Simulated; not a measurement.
GaN: single-point calculation

System: GaN (8 atoms in the cell).
Method: DFT LDA, scalar-relativistic, plane waves, PAW, PAW set soft_1, no spin polarisation.

The structure derives from an entry of the Crystallography Open Database.

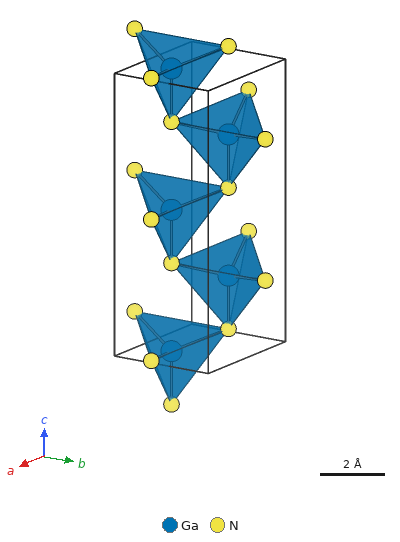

Fig. 1: The structure (polyhedral view of the reduced cell, seen at an oblique angle; polyhedra are completed across the faces of the cell).

Input:
```yaml
crystal:
  lattice:
    - [-1.5757883556, -2.729345494, 0.0]
    - [1.5757883557, -2.7293454939, 0.0]
    - [0.0, 0.0, 10.2764963267]
  atoms:
    - { symbol: Ga, position: [0.6666666667, 0.6666666667, 0.4996493741] }
    - { symbol: Ga, position: [0.6666666667, 0.6666666667, 0.9996493741] }
    - { symbol: Ga, position: [0.3333333333, 0.3333333333, 0.2496493741] }
    - { symbol: Ga, position: [0.3333333333, 0.3333333333, 0.7496493741] }
    - { symbol: "N", position: [0.6666666667, 0.6666666667, 0.1878506259] }
    - { symbol: "N", position: [0.6666666667, 0.6666666667, 0.6878506259] }
    - { symbol: "N", position: [0.3333333333, 0.3333333333, 0.4378506259] }
    - { symbol: "N", position: [0.3333333333, 0.3333333333, 0.9378506259] }
basis:
  ecutwfc: 520.0
kpoints:
  mp_grid: { grid: [10, 10, 3] }
hamiltonian:
  xc: lda
  pseudopotentials: { kind: paw, paw: { folder: soft_1 } }
scf:
  occupations: { method: gaussian, width: 0.05 }
output:
  forces: true
  stress: true
  eigenvalues: true
```

Hardware: 2 threads of Arm Neoverse N1, 98 GiB of memory available, shared host.

Launch command:
```bash
dft run input.yaml --threads 2 --pin off --max-ram 4096MiB --backend cpu --events-out ev --progress --plain --runs-dir out
```

The program's output:
```
Warning: [file] the record states the generating functional pbe (its physics header spells it `PBE`), which answers neither for hamiltonian.xc's functional nor for the lda family's — results may be inconsistent (PPs are generated against a specific XC)
Warning: [file] the record states the generating functional pbe (its physics header spells it `PBE`), which answers neither for hamiltonian.xc's functional nor for the lda family's — results may be inconsistent (PPs are generated against a specific XC)
Engine: dft, aarch64-unknown-linux-gnu
Pseudopotentials: kind: paw
Pseudopotential: Ga, paw, valence charge 13, recommended cutoff 420 eV (normal), [file]
Pseudopotential: N, paw, valence charge 5, recommended cutoff 420 eV (normal), [file]
Functional definition: SPW92
  exchange = slater_x
  correlation = pw_c
Crystal: 8 atoms, lattice volume = 88.396 Å³
Basis set: ecut = 520 eV, 2361 PW (Γ)
Bands: 44, of which v1, the nominal top of the filled ones, is band 36 counted from 1 (35 counted from 0)
Symmetry: 24 space group operations
Space group: P63mc (ITA 186), of the structure as read, at distance tolerance 4.5e-5 Å
k-points: 28 of 300 (time reversal used)
Non-local potential: Ga, projectors of the file, l = 0: 2, l = 1: 2, l = 2: 3, l = 3: 1
Non-local potential: N, projectors of the file, l = 0: 2, l = 1: 2, l = 2: 1
PAW form: soft (Blöchl's): semilocal exchange-correlation on the pseudo side does not see the compensation charge
PAW frozen core: Ga, regenerated for the run's functional, and the local potential with it (the file was generated under x = pbe(κ = 0.804, μ = 0.2195149727645171), c = pbe(β = 0.06672455060314922))
PAW frozen core: N, regenerated for the run's functional, and the local potential with it (the file was generated under x = pbe(κ = 0.804, μ = 0.2195149727645171), c = pbe(β = 0.06672455060314922))
PAW one-centre angular grid: Ga, 590 points (default); XC on 64 Gauss nodes
PAW one-centre angular grid: N, 110 points (default); XC on 64 Gauss nodes
Initial density: superposition of atomic densities (chi_scale 0.1, normalization cell, long waves kept (reshape's long-wave potential 0.00 eV rms))
Initial wavefunctions: pseudopotential atomic-orbital guess
Functional: x = slater, c = lda
SCF iter   1: F=—  HF=-16331.031116 eV  |F-HF|=—  |Δ(HF+E_count)|=         —  Δρ=1.08e-1  dr2=8.97e0  ethr=3.10e-3  ⟨swp⟩=5.2  Hψ=4175  notcnv=0  defer=4
preconditioner: auto → Resta (q_TF=auto, 2.637 Å⁻¹)  ε∞=4.9  [insulator: Δε(μ)=3.004 eV  Ē_g=17.070 eV  σ=0.050 eV  W_gap=1.00  n_scr=38 (ndim 8)  ℏωp=33.5 eV  f_vac=0.000  D(μ)=0.00/eV (n_scr^D=0)  ε∞_Penn≈4.9]
SCF iter   2: F=—  HF=-16328.735065 eV  |F-HF|=—  |Δ(HF+E_count)|=    2.30e0  Δρ=4.54e-2  dr2=1.01e0  ethr=3.10e-3  ⟨swp⟩=2.5  Hψ=2619  notcnv=0  defer=98
SCF iter   3: F=—  HF=-16328.483236 eV  |F-HF|=—  |Δ(HF+E_count)|=   2.52e-1  Δρ=1.72e-2  dr2=1.96e-1  ethr=1.40e-3  ⟨swp⟩=2.0  Hψ=1296  notcnv=0  defer=98
SCF iter   4: F=—  HF=-16328.417785 eV  |F-HF|=—  |Δ(HF+E_count)|=   6.55e-2  Δρ=2.79e-3  dr2=8.51e-3  ethr=2.72e-4  ⟨swp⟩=3.0  Hψ=2255  notcnv=0  defer=98
SCF iter   5: F=—  HF=-16328.413728 eV  |F-HF|=—  |Δ(HF+E_count)|=   4.06e-3  Δρ=2.52e-3  dr2=3.08e-3  ethr=1.18e-5  ⟨swp⟩=2.0  Hψ=2256  notcnv=0  defer=42
automatic band count: iteration 5 solves 42 bands in place of 44: the levels show a gap, and the empty bands left out lie too high to hold charge; the band table lists the bands solved (type scf.n_extra_bands for more)
SCF iter   6: F=—  HF=-16328.414337 eV  |F-HF|=—  |Δ(HF+E_count)|=   6.09e-4  Δρ=5.57e-4  dr2=2.15e-4  ethr=4.28e-6  ⟨swp⟩=2.1  Hψ=1703  notcnv=0  defer=42
SCF iter   7: F=—  HF=-16328.414339 eV  |F-HF|=—  |Δ(HF+E_count)|=   1.85e-6  Δρ=8.43e-5  dr2=7.73e-6  ethr=2.99e-7  ⟨swp⟩=2.3  Hψ=1932  notcnv=0  defer=42
SCF iter   8: F=—  HF=-16328.414340 eV  |F-HF|=—  |Δ(HF+E_count)|=   1.28e-6  Δρ=1.30e-5  dr2=1.26e-7  ethr=1.07e-8  ⟨swp⟩=2.0  Hψ=2072  notcnv=0  defer=42
SCF iter   9: F=-16328.414340 eV  HF=-16328.414340 eV  |F-HF|=9.09e-12  |Δ(HF+E_count)|=   5.32e-8  Δρ=1.41e-6  dr2=1.81e-9  ethr=1.39e-10  ⟨swp⟩=9.3  Hψ=4665  notcnv=0
SCF 1 converged in 9 iterations: F = -16328.414340 eV  dr2 = 1.81e-9
  greatest PAW one-centre occupation: 0.996 electrons in one spin orbital (limit 2), on the Ga atom at site 1 (counted from 0), in its partial waves of l = 2
SCF converged after 9 iterations
Free energy (F): -16328.414340 eV
Harris-Foulkes:  -16328.414340 eV  (|F-HF|=9.09e-12)
Internal energy: -16328.414340 eV  (E = F + TS)
E sigma→0 (E₀):  -16328.414340 eV
Fermi energy:    10.896199 eV
--- Per-component energies (eV) ---
  E_band       = -18.508971
  E_kinetic    = 966.892399
  E_local      = -5574.626322  (includes V_loc(G=0)·N_el)
  E_nonlocal   = -205.837381
  E_hartree    = 3541.358671
  E_xc         = -487.253321
  E_vxc        = -525.607010  (∫ρ·V_xc dr)
  E_paw        = -8158.679702  (= ΣΔE_a)
  E_vpaw       = -1762.049067  (= ΣTr[D̂ρ^β])
  E_aug_tail   = -0.000096  (compensation charges beyond the density's cutoff)
  E_ewald      = -6417.502690
  E_core_change = 7.234102  (= ΣΔE_core)
  E_smearing   = -0.000000  (= −TS)
  E_closure    = 0.000000  (closes the sum)
  Σ components = -16328.414340   (vs F -16328.414340, Δ=0.00e0)
--- Forces (eV/Å), atoms counted from 1 ---
  atom   1  Ga     0.00000000     0.00000000     0.00025109
  atom   2  Ga     0.00000000     0.00000000     0.00025109
  atom   3  Ga     0.00000000    -0.00000000     0.00025109
  atom   4  Ga     0.00000000    -0.00000000     0.00025109
  atom   5  N     -0.00000000    -0.00000000    -0.00024874
  atom   6  N      0.00000000    -0.00000000    -0.00024874
  atom   7  N     -0.00000000     0.00000000    -0.00024874
  atom   8  N     -0.00000000     0.00000000    -0.00024874
  max |Σ_I F_I| component: 9.40e-6 eV/Å
--- Stress (GPa, compression-positive) ---
        0.000344      -0.000000       0.000000
       -0.000000       0.000344       0.000000
        0.000000       0.000000      -0.006779
  P = ⅓ Tr σ = -0.0020 GPa (-0.020 kbar)
--- Band table (eV; the first three rows and the last of 28) ---
  k-point 0: bands = ["-6.3178", "-5.7154", "-5.7154", "-5.3539", "-3.7951", "-3.7781", "-3.7781", "-3.7560", "-3.7560", "-3.7560", "-3.7560", "-3.7118", "-3.7118", "-3.5026", "-3.5026", "-3.4387", "-3.4387", "-3.4387", "-3.4387", "-3.4310", "-3.4310", "-3.3951", "-3.3951", "-2.0214", "2.4701", "5.9047", "5.9047", "8.7438", "8.7438", "9.2719", "9.2719", "9.2719", "9.2719", "9.7740", "9.8276", "9.8276", "11.9639", "14.2052", "14.2287", "14.2287", "18.2996", "18.2996"]
  k-point 1: bands = ["-6.2310", "-6.0000", "-5.4950", "-5.3842", "-3.7766", "-3.7766", "-3.7730", "-3.7700", "-3.7700", "-3.7365", "-3.7365", "-3.7190", "-3.7190", "-3.6788", "-3.4927", "-3.4927", "-3.4678", "-3.4678", "-3.4145", "-3.4145", "-3.3998", "-3.3998", "-2.9540", "-2.3460", "3.0258", "4.3226", "7.5224", "8.8129", "8.8129", "8.9835", "9.0044", "9.0044", "9.5464", "9.5464", "9.7517", "9.7517", "12.6122", "13.5894", "14.2619", "14.3594", "18.4449", "18.8525"]
  k-point 2: bands = ["-6.2126", "-5.6485", "-5.6485", "-5.3278", "-3.7844", "-3.7625", "-3.7464", "-3.7456", "-3.7456", "-3.7366", "-3.7366", "-3.6997", "-3.6905", "-3.5120", "-3.5110", "-3.5110", "-3.5038", "-3.4393", "-3.4393", "-3.4139", "-3.3926", "-3.3052", "-3.3052", "-1.9446", "2.6189", "5.8873", "5.8873", "8.0042", "8.5268", "8.7279", "8.7279", "9.0178", "9.1070", "9.1070", "9.6704", "9.7334", "12.6854", "14.6802", "14.6802", "14.8081", "17.9316", "17.9316"]
  k-point 27: bands = ["-5.2403", "-5.2050", "-5.1939", "-5.1786", "-3.7607", "-3.7072", "-3.6472", "-3.6275", "-3.6116", "-3.5812", "-3.5651", "-3.5423", "-3.5011", "-3.4960", "-3.4917", "-3.4858", "-3.4547", "-3.4517", "-3.4404", "-3.4353", "-1.7707", "-1.6906", "-1.4661", "-1.3910", "3.4860", "3.7072", "3.8178", "4.0831", "4.7421", "5.0198", "6.2536", "6.7075", "6.8796", "7.5032", "7.6387", "8.1179", "15.2553", "15.9463", "16.3733", "17.0845", "17.2324", "17.7794"]
```

Results in brief:

| quantity | value |
| --- | --- |
| outcome | converged |
| space group (tolerance 0.01 Å) | P6₃mc (186) |
| electrons treated | 72 |
| free energy | −16328.4143 eV |
| Fermi energy | 10.896 eV |
| gap on the k-point mesh | 2.14 eV |
| pressure | 0.00 GPa |
| largest force (length of the vector) | under 0.001 eV/Å |
| wall time | 14 s (CPU time 26 s) |
| peak memory | 0.38 GiB |

The program warns: the PAW datasets were made with another functional.
